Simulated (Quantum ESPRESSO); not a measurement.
# Li2O (Fm-3m): zone-centre phonons, part 2 of 4

Aim: the zone-centre modes of Li2O (Fm-3m).

Quantum ESPRESSO 7.5; DFT LDA, scalar-relativistic, plane waves, JTH PAW pseudopotentials.

So far. Step 2 (A probe with smearing): A gap of 4.8 eV opens on this mesh, so the crystal is taken as an insulator; the start stands at -5.7 GPa. Step 4 (Self-consistent run for the response): The cell stands at -0.34 GPa, close enough for stiff modes, while soft ones can move.

**5. Linear response at Γ**

At q = 0 one unit cell holds all displacements; symmetry groups them into irreducible representations that are solved one by one. The response to a field gives ε∞ and the Born charges, which polar modes need.

The input, ph.in:

```
phonons
&inputph
   prefix = 'x'
   outdir = './tmp'
   fildyn = 'g.dyn'
   tr2_ph = 1.0d-18
   epsil = .true.
/
0.000000000000 0.000000000000 0.000000000000
```

Run with:

```console
$ OMP_NUM_THREADS=1 mpirun -n 4 ph.x -nk 4 -in ph.in > ph.out
```

What it wrote:

```text
[banners, grids, parts of the stress and lines that vanish by symmetry left out]
[banner, memory and clock lines left out]
Program PHONON v.7.5

     ./tmp/x.save/

     file Li.upf: wavefunction(s)  1S 2S 0S 2P 0P renormalized
     file O.upf: wavefunction(s)  0S 2P 0P renormalized

     IMPORTANT: XC functional enforced from input :
     Exchange-correlation= PW
                           (   1   4   0   0   0   0   0)
     Any further DFT definition will be discarded
     Please, verify this is what you really want

     G-vector sticks info

     Reading collected, re-writing distributed wavefunctions in ./tmp/

     Number and degeneracy of irreps per q-point
       N         xq(1)         xq(2)         xq(3)   N irreps
       1   0.000000000   0.000000000   0.000000000       3
        3   3   3

     Calculation of q =    0.0000000   0.0000000   0.0000000

     phonons

     bravais-lattice index     =            0
     lattice parameter (alat)  =       6.0265  a.u.
     unit-cell volume          =     154.7654 (a.u.)^3
     number of atoms/cell      =            3
     number of atomic types    =            2
     kinetic-energy cut-off    =      60.0000  Ry
     charge density cut-off    =     480.0000  Ry
     convergence threshold     =      1.0E-18
     beta                      =       0.7000
     number of iterations used =            4
     Exchange-correlation= PW
                           (   1   4   0   0   0   0   0)

     celldm(1)=    6.02647  celldm(2)=    0.00000  celldm(3)=    0.00000
     celldm(4)=    0.00000  celldm(5)=    0.00000  celldm(6)=    0.00000

     crystal axes: (cart. coord. in units of alat)
               a(1) = ( -0.7071  0.0000  0.7071 )
               a(2) = (  0.0000  0.7071  0.7071 )
               a(3) = ( -0.7071  0.7071  0.0000 )

     reciprocal axes: (cart. coord. in units 2 pi/alat)
               b(1) = ( -0.7071 -0.7071  0.7071 )
               b(2) = (  0.7071  0.7071  0.7071 )
               b(3) = ( -0.7071  0.7071 -0.7071 )

     Atoms inside the unit cell:

     Cartesian axes

     site n.  atom      mass           positions (alat units)
        1  Li      6.9400   tau(    1) = (   -1.06066    1.06066    1.06066  )
        2  Li      6.9400   tau(    2) = (   -0.35355    0.35355    0.35355  )
        3  O      15.9990   tau(    3) = (    0.00000    0.00000    0.00000  )

     Computing dynamical matrix for
                    q = (   0.0000000   0.0000000   0.0000000 )

     49 Sym.Ops. (with q -> -q+G )

     G cutoff =  441.5781  (  27389 G-vectors)     FFT grid: ( 45, 45, 45)
     G cutoff =  220.7890  (   9721 G-vectors)  smooth grid: ( 30, 30, 30)
     number of k points=    29
                       cart. coord. in units 2pi/alat
        k(    1) = (   0.0000000   0.0000000   0.0000000), wk =   0.0039062
        k(    2) = (  -0.0883883   0.0883883  -0.0883883), wk =   0.0312500
        k(    3) = (  -0.1767767   0.1767767  -0.1767767), wk =   0.0312500
        [... further k-points left out ...]

     PseudoPot. # 1 for Li read from file:
     ./pseudo/Li.upf
     Pseudo is Projector augmented-wave + core cor, Zval =  3.0
     Shape of augmentation charge: BESSEL
     Using radial grid of  865 points,  5 beta functions with:
                l(1) =   0
                l(2) =   0
                l(3) =   0
                l(4) =   1
                l(5) =   1
     Q(r) pseudized with 0 coefficients

     PseudoPot. # 2 for O  read from file:
     ./pseudo/O.upf
     Pseudo is Projector augmented-wave + core cor, Zval =  6.0
     Shape of augmentation charge: SINC**2
     Using radial grid of  943 points,  4 beta functions with:
                l(1) =   0
                l(2) =   0
                l(3) =   1
                l(4) =   1
     Q(r) pseudized with 0 coefficients

     Mode symmetry, O_h (m-3m)  point group:

     Electric field:
     Dielectric constant
     Born effective charges as d Force / d E

     Atomic displacements:
     There are    3 irreducible representations

     Representation     1      3 modes -  To be done

     Representation     2      3 modes -  To be done

     Representation     3      3 modes -  To be done

     Alpha used in Ewald sum =   2.8000

     Electric Fields Calculation

      iter #   1   av.it.:   6.1
      thresh= 1.000E-02 alpha_mix =  0.700 |ddv_scf|^2 =  1.473E-08

      iter #   2   av.it.:  11.0
      thresh= 1.214E-05 alpha_mix =  0.700 |ddv_scf|^2 =  1.575E-10

      iter #   3   av.it.:  11.1
      thresh= 1.255E-06 alpha_mix =  0.700 |ddv_scf|^2 =  7.833E-12

      iter #   4   av.it.:  11.3
      thresh= 2.799E-07 alpha_mix =  0.700 |ddv_scf|^2 =  1.073E-13

      iter #   5   av.it.:  11.2
      thresh= 3.275E-08 alpha_mix =  0.700 |ddv_scf|^2 =  6.749E-17

      iter #   6   av.it.:  11.4
      thresh= 8.215E-10 alpha_mix =  0.700 |ddv_scf|^2 =  4.213E-19

     End of electric fields calculation

          Dielectric constant in cartesian axis

          (       2.911107288       0.000000000      -0.000000000 )
          (      -0.000000000       2.911107288       0.000000000 )
          (      -0.000000000       0.000000000       2.911107288 )

          Effective charges (d Force / dE) in cartesian axis without acoustic sum rule applied (asr)

           atom    1  Li    Mean Z*:        0.88804
      Ex  (        0.88804       -0.00000        0.00000 )
      Ey  (       -0.00000        0.88804        0.00000 )
      Ez  (        0.00000        0.00000        0.88804 )
           atom    2  Li    Mean Z*:        0.88804
      Ex  (        0.88804        0.00000       -0.00000 )
      Ey  (       -0.00000        0.88804        0.00000 )
      Ez  (       -0.00000        0.00000        0.88804 )
           atom    3  O     Mean Z*:       -1.77164
      Ex  (       -1.77164        0.00000        0.00000 )
      Ey  (        0.00000       -1.77164       -0.00000 )
      Ez  (        0.00000       -0.00000       -1.77164 )

          Effective charges Sum: Mean:        0.00445
              0.00445        0.00000        0.00000
              0.00000        0.00445       -0.00000
              0.00000       -0.00000        0.00445

          Effective charges (d Force / dE) in cartesian axis with asr applied:
           atom    1  Li    Mean Z*:        0.88656
      E*x (        0.88656       -0.00000       -0.00000 )
      E*y (       -0.00000        0.88656        0.00000 )
      E*z (       -0.00000        0.00000        0.88656 )
           atom    2  Li    Mean Z*:        0.88656
      E*x (        0.88656       -0.00000       -0.00000 )
      E*y (       -0.00000        0.88656        0.00000 )
      E*z (       -0.00000        0.00000        0.88656 )
           atom    3  O     Mean Z*:       -1.77312
      E*x (       -1.77312        0.00000        0.00000 )
      E*y (        0.00000       -1.77312       -0.00000 )
      E*z (        0.00000       -0.00000       -1.77312 )

     Representation #   1 modes #   1   2   3

     Self-consistent Calculation

      iter #   1   av.it.:   5.8
      thresh= 1.000E-02 alpha_mix =  0.700 |ddv_scf|^2 =  8.687E-08

      iter #   2   av.it.:  11.4
      thresh= 2.947E-05 alpha_mix =  0.700 |ddv_scf|^2 =  2.687E-09

      iter #   3   av.it.:  11.6
      thresh= 5.184E-06 alpha_mix =  0.700 |ddv_scf|^2 =  9.651E-12

      iter #   4   av.it.:  11.3
      thresh= 3.107E-07 alpha_mix =  0.700 |ddv_scf|^2 =  2.822E-14

      iter #   5   av.it.:  11.5
      thresh= 1.680E-08 alpha_mix =  0.700 |ddv_scf|^2 =  9.634E-17

      iter #   6   av.it.:  11.4
      thresh= 9.815E-10 alpha_mix =  0.700 |ddv_scf|^2 =  2.846E-18

      iter #   7   av.it.:  11.4
      thresh= 1.687E-10 alpha_mix =  0.700 |ddv_scf|^2 =  3.074E-21

     End of self-consistent calculation

     Convergence has been achieved

     Representation #   2 modes #   4   5   6

     Self-consistent Calculation

      iter #   1   av.it.:   6.9
      thresh= 1.000E-02 alpha_mix =  0.700 |ddv_scf|^2 =  5.283E-07

[...]
End of self-consistent calculation

     Convergence has been achieved

     Representation #   3 modes #   7   8   9

     Self-consistent Calculation

      iter #   1   av.it.:   5.9
      thresh= 1.000E-02 alpha_mix =  0.700 |ddv_scf|^2 =  4.728E-08

      iter #   2   av.it.:  11.7
      thresh= 2.174E-05 alpha_mix =  0.700 |ddv_scf|^2 =  2.035E-09

      iter #   3   av.it.:  12.0
      thresh= 4.511E-06 alpha_mix =  0.700 |ddv_scf|^2 =  1.094E-11

      iter #   4   av.it.:  11.9
      thresh= 3.307E-07 alpha_mix =  0.700 |ddv_scf|^2 =  4.233E-13

      iter #   5   av.it.:  11.3
      thresh= 6.506E-08 alpha_mix =  0.700 |ddv_scf|^2 =  4.965E-16

      iter #   6   av.it.:  12.0
      thresh= 2.228E-09 alpha_mix =  0.700 |ddv_scf|^2 =  3.840E-18

      iter #   7   av.it.:  11.4
      thresh= 1.960E-10 alpha_mix =  0.700 |ddv_scf|^2 =  2.250E-19

     End of self-consistent calculation

     Convergence has been achieved

     Number of q in the star =    1
     List of q in the star:
          1   0.000000000   0.000000000   0.000000000

          Dielectric constant in cartesian axis

          (       2.911107288       0.000000000      -0.000000000 )
          (      -0.000000000       2.911107288       0.000000000 )
          (      -0.000000000       0.000000000       2.911107288 )

          Effective charges (d Force / dE) in cartesian axis without acoustic sum rule applied (asr)

           atom    1  Li    Mean Z*:        0.88804
      Ex  (        0.88804       -0.00000        0.00000 )
      Ey  (       -0.00000        0.88804        0.00000 )
      Ez  (        0.00000        0.00000        0.88804 )
           atom    2  Li    Mean Z*:        0.88804
      Ex  (        0.88804        0.00000       -0.00000 )
      Ey  (       -0.00000        0.88804        0.00000 )
      Ez  (       -0.00000        0.00000        0.88804 )
           atom    3  O     Mean Z*:       -1.77164
      Ex  (       -1.77164        0.00000        0.00000 )
      Ey  (        0.00000       -1.77164       -0.00000 )
      Ez  (        0.00000       -0.00000       -1.77164 )

          Effective charges Sum: Mean:        0.00445
              0.00445        0.00000        0.00000
              0.00000        0.00445       -0.00000
              0.00000       -0.00000        0.00445

          Effective charges (d Force / dE) in cartesian axis with asr applied:
           atom    1  Li    Mean Z*:        0.88656
      E*x (        0.88656       -0.00000       -0.00000 )
      E*y (       -0.00000        0.88656        0.00000 )
      E*z (       -0.00000        0.00000        0.88656 )
           atom    2  Li    Mean Z*:        0.88656
      E*x (        0.88656       -0.00000       -0.00000 )
      E*y (       -0.00000        0.88656        0.00000 )
      E*z (       -0.00000        0.00000        0.88656 )
           atom    3  O     Mean Z*:       -1.77312
      E*x (       -1.77312        0.00000        0.00000 )
      E*y (        0.00000       -1.77312       -0.00000 )
      E*z (        0.00000       -0.00000       -1.77312 )

     Diagonalizing the dynamical matrix

     q = (    0.000000000   0.000000000   0.000000000 )

 **************************************************************************
     freq (    1) =       0.127139 [THz] =       4.240905 [cm-1]
     freq (    2) =       0.127139 [THz] =       4.240905 [cm-1]
     freq (    3) =       0.127139 [THz] =       4.240905 [cm-1]
     freq (    4) =      14.380747 [THz] =     479.690073 [cm-1]
     freq (    5) =      14.380747 [THz] =     479.690073 [cm-1]
     freq (    6) =      14.380747 [THz] =     479.690073 [cm-1]
     freq (    7) =      16.786109 [THz] =     559.924341 [cm-1]
     freq (    8) =      16.786109 [THz] =     559.924341 [cm-1]
     freq (    9) =      16.786109 [THz] =     559.924341 [cm-1]
 **************************************************************************

     Mode symmetry, O_h (m-3m)  point group:

     freq (   1-   3) =          4.2  [cm-1]   --> T_1u G_15  G_4- I
     freq (   4-   6) =        479.7  [cm-1]   --> T_1u G_15  G_4- I
     freq (   7-   9) =        559.9  [cm-1]   --> T_2g G_25' G_5+ R
```

Elapsed: 45 s, on 4 MPI ranks of Arm Neoverse V1, shared host; 3 min of CPU time.

Numbers from this step:

* miss of the charge sum rule: 0.004440 e
* largest acoustic frequency at the zone centre before the sum rule: 4.24 cm⁻¹
* highest optical zone-centre mode (no LO-TO term): 559.9 cm⁻¹
* lowest optical zone-centre mode: 479.7 cm⁻¹
* mean high-frequency dielectric constant: 2.911
* largest Born charge in size (third of the trace): 1.772 e

Born charge (rows field, columns displacement), before the sum rule (e), principal values of the symmetric part by kind of site:

| atom | atoms with these values | low | middle | high | mean |
| --- | --- | --- | --- | --- | --- |
| Li1 | 2 | 0.89 | 0.89 | 0.89 | 0.89 |
| O3 | 1 | -1.77 | -1.77 | -1.77 | -1.77 |

In full for O3:

```
-1.77  0.00  0.00
 0.00 -1.77  0.00
 0.00  0.00 -1.77
```

High-frequency dielectric tensor:

```
2.91 0.00 0.00
0.00 2.91 0.00
0.00 0.00 2.91
```

The acoustic modes at Γ come out as far as 4.2 cm⁻¹ from zero, where they should vanish, a small numerical error; the Born charges miss their sum rule by 0.0044 e, which is good.

**6. Zone-centre analysis**

A rigid shift of the crystal must cost nothing, but grids and finite bases break this; the acoustic sum rule is imposed before the matrix is diagonalised again. With Born charges the intensities follow, and the static dielectric tensor.

The input, dynmat.in:

```
&input
   fildyn = 'g.dyn'
   asr = 'simple'
   fileig = 'dynmat.eig'
   lperm = .true.
/
```

Run with:

```console
$ dynmat.x -in dynmat.in > dynmat.out
```

What it wrote:

```text
[banner, memory and clock lines left out]
Program DYNMAT v.7.5

     Reading Dynamical Matrix from file g.dyn
     ...Force constants read
     ...epsilon and Z* read
     A direction for q was not specified:TO-LO splitting will be absent

     Polarizability (A^3 units)
     multiply by 0.610860 for Clausius-Mossotti correction
         3.487808   -0.000000   -0.000000
         0.000000    3.487808    0.000000
        -0.000000    0.000000    3.487808

     IR activities are in (D/A)^2/amu units

# mode   [cm-1]    [THz]      IR
    1     -0.00   -0.0000    0.0000
    2     -0.00   -0.0000    0.0000
    3     -0.00   -0.0000    0.0000
    4    479.67   14.3802    9.7595
    5    479.67   14.3802    9.7595
    6    479.67   14.3802    9.7595
    7    559.91   16.7856    0.0000
    8    559.91   16.7856    0.0000
    9    559.91   16.7856    0.0000

Electronic dielectric permittivity tensor (relative, adimensional)
         2.911107   -0.000000   -0.000000
         0.000000    2.911107    0.000000
        -0.000000    0.000000    2.911107

 ... with zone-center polar mode contributions
         6.855828    0.000000   -0.000000
        -0.000000    6.855828    0.000000
        -0.000000    0.000000    6.855828

[end of the log left out, with the tail of the file of modes that dynmat.x writes under the same name]
```

It took 0.46 s on 1 thread.

This step gave:

* mean static dielectric constant: 6.856

Unit eigenvectors of the mass-weighted matrix after the sum rule; no LO-TO term. Modes at Γ, with each element's share of the kinetic energy:

| mode | frequency (cm⁻¹) | symmetry | Li % | O % |
| --- | --- | --- | --- | --- |
| 1 | 0.0 | acoustic | 46 | 54 |
| 2 | 0.0 | acoustic | 46 | 54 |
| 3 | 0.0 | acoustic | 46 | 54 |
| 4 | 479.7 | T1u | 54 | 46 |
| 5 | 479.7 | T1u | 54 | 46 |
| 6 | 479.7 | T1u | 54 | 46 |
| 7 | 559.9 | T2g | 100 | 0 |
| 8 | 559.9 | T2g | 100 | 0 |
| 9 | 559.9 | T2g | 100 | 0 |

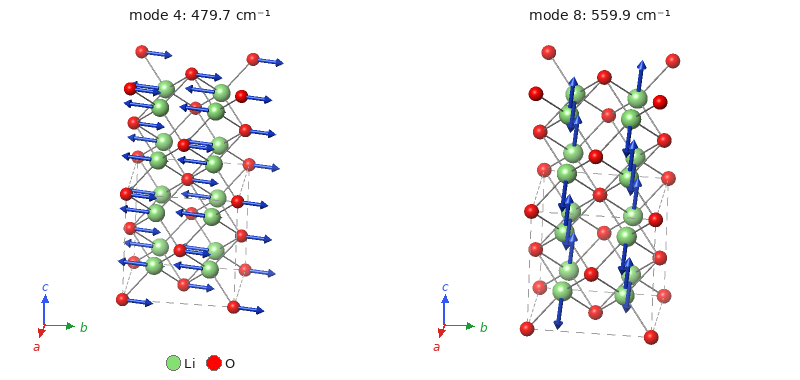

Displacement patterns of modes 4 and 8 at Γ; arrows are exaggerated. 1×1×2 conventional cells are drawn. Some periodic images of atoms are drawn too.

Degenerate modes summed, no LO-TO term. Lines of the infrared spectrum (strongest = 100):

| position (cm⁻¹) | lines merged | label | IR intensity, relative |
| --- | --- | --- | --- |
| 480 | 3 | T1u | 100 |
| 560 | 3 | T2g | 0.0 |

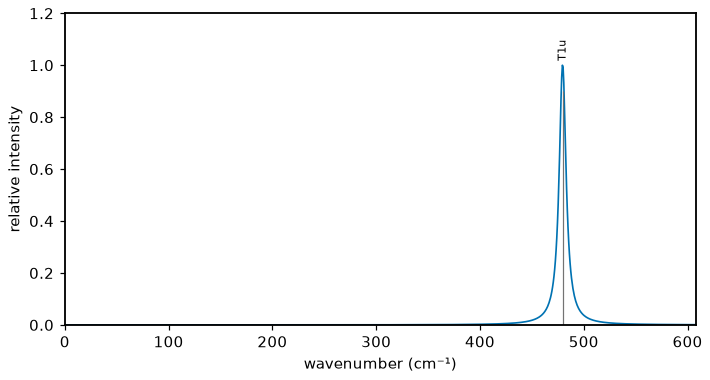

The infrared spectrum, broadened with Lorentzians of width 8 cm⁻¹; bars mark the lines.

Static dielectric tensor (ions relaxed, fixed cell):

```
6.86 0.00 0.00
0.00 6.86 0.00
0.00 0.00 6.86
```

The rule moves no optical mode by more than 0.1 cm⁻¹.

**7. Modes along a direction of q (1 0 0)**

A longitudinal polar mode sets up a macroscopic field that stiffens it; the term hangs on the direction from which q goes to zero.

The input, dynmat.in:

```
&input
   fildyn = 'g.dyn'
   asr = 'simple'
   fileig = 'dynmat.eig'
   q(1) = 1.0
   q(2) = 0.0
   q(3) = 0.0
/
```

Run with:

```console
$ dynmat.x -in dynmat.in > dynmat.out
```

What it wrote:

```text
[banner, memory and clock lines left out]
Program DYNMAT v.7.5

     Reading Dynamical Matrix from file g.dyn
     ...Force constants read
     ...epsilon and Z* read

     Polarizability (A^3 units)
     multiply by 0.610860 for Clausius-Mossotti correction
         3.487808   -0.000000   -0.000000
         0.000000    3.487808    0.000000
        -0.000000    0.000000    3.487808

     IR activities are in (D/A)^2/amu units

# mode   [cm-1]    [THz]      IR
    1     -0.00   -0.0000    0.0000
    2     -0.00   -0.0000    0.0000
    3      0.00    0.0000    0.0000
    4    479.67   14.3802    9.7595
    5    479.67   14.3802    9.7595
    6    559.91   16.7856    0.0000
    7    559.91   16.7856    0.0000
    8    559.91   16.7856    0.0000
    9    736.11   22.0681    9.7595

[end of the log left out, with the tail of the file of modes that dynmat.x writes under the same name]
```

It took 0.46 s on 1 thread.

Numbers from this step:

| Quantity | Value |
| --- | --- |
| highest mode moved by the LO-TO term | 736.1 cm⁻¹ |

Zone-centre frequencies as printed; negative means imaginary. Modes:

| mode | frequency (cm⁻¹) |
| --- | --- |
| 1 | 0 |
| 2 | 0 |
| 3 | 0 |
| 4 | 479.7 |
| 5 | 479.7 |
| 6 | 559.9 |
| 7 | 559.9 |
| 8 | 559.9 |
| 9 | 736.1 |

The field moves one mode, from 480 to 736 cm⁻¹; the others stay.

**8. Ground state, volume × 0.94**

Bonds stiffen under compression, so frequencies follow the volume; the atoms are not relaxed anew.

The input, scf.in:

```
&control
   calculation = 'scf'
   prefix = 'x'
   outdir = './tmp'
   pseudo_dir = './pseudo'
   tprnfor = .true.
   tstress = .true.
/
&system
   ibrav = 0
   nat = 3
   ntyp = 2
   ecutwfc = 60.0
   ecutrho = 480.0
   occupations = 'fixed'
   nbnd = 8
/
&electrons
   conv_thr = 1.0d-12
   mixing_beta = 0.7
   electron_maxstep = 100
/
ATOMIC_SPECIES
 Li      6.9400  Li.upf
 O      15.9990  O.upf
CELL_PARAMETERS angstrom
    -2.208979832    0.000000000    2.208979832
     0.000000000    2.208979832    2.208979832
    -2.208979832    2.208979832    0.000000000
ATOMIC_POSITIONS crystal
 Li     0.750000000   0.750000000   0.750000000
 Li     0.250000000   0.250000000   0.250000000
 O      0.000000000   0.000000000   0.000000000
K_POINTS automatic
 8 8 8 0 0 0
```

Run with:

```console
$ OMP_NUM_THREADS=1 mpirun -n 4 pw.x -nk 4 -in scf.in > scf.out
```

What it wrote:

```text
[banners, grids, parts of the stress and lines that vanish by symmetry left out]
[banner, memory and clock lines left out]
Program PWSCF v.7.5

[...]
kinetic-energy cutoff     =      60.0000  Ry
     charge density cutoff     =     480.0000  Ry
     scf convergence threshold =      1.0E-12
[...]
Exchange-correlation= SLA PW NOGX NOGC
                           (   1   4   0   0   0   0   0)
[...]
48 Sym. Ops., with inversion, found
[...]
number of k points=    29
[...]
End of self-consistent calculation
[...]
highest occupied, lowest unoccupied level (ev):     3.5357    8.5657
!    total energy              =     -70.65784009 Ry
[...]
convergence has been achieved in  12 iterations
[...]
atom    1 type  1   force =    -0.00000000    0.00000000   -0.00000000
     atom    2 type  1   force =     0.00000000   -0.00000000   -0.00000000
     atom    3 type  2   force =    -0.00000000    0.00000000   -0.00000000
     Total force =     0.000000     Total SCF correction =     0.000000
[...]
total   stress  (Ry/bohr**3)                   (kbar)     P=       62.15
[...]
XML data file, charge density, pseudopotentials, collected wavefunctions
```

Run time: 3 s. Hardware: 4 MPI ranks.

Read from the output:

- volume per atom: 7.186 Å³
- pressure: 6.215 GPa
- gap on the k-mesh: 5.030 eV

(Continued in part 3 of 4.)

[Host names and launcher messages were left out of these logs when they were recorded.]

[Logs are printed without paths, hosts, clocks, repeated set-up lines and the standing remarks that a program may print on its own settings, such as how far it seeks lower states.]

[Hosts, paths, dates, database ids (printed as entryN), source tags and the programs' standing remarks are cut or masked in the printed files.]
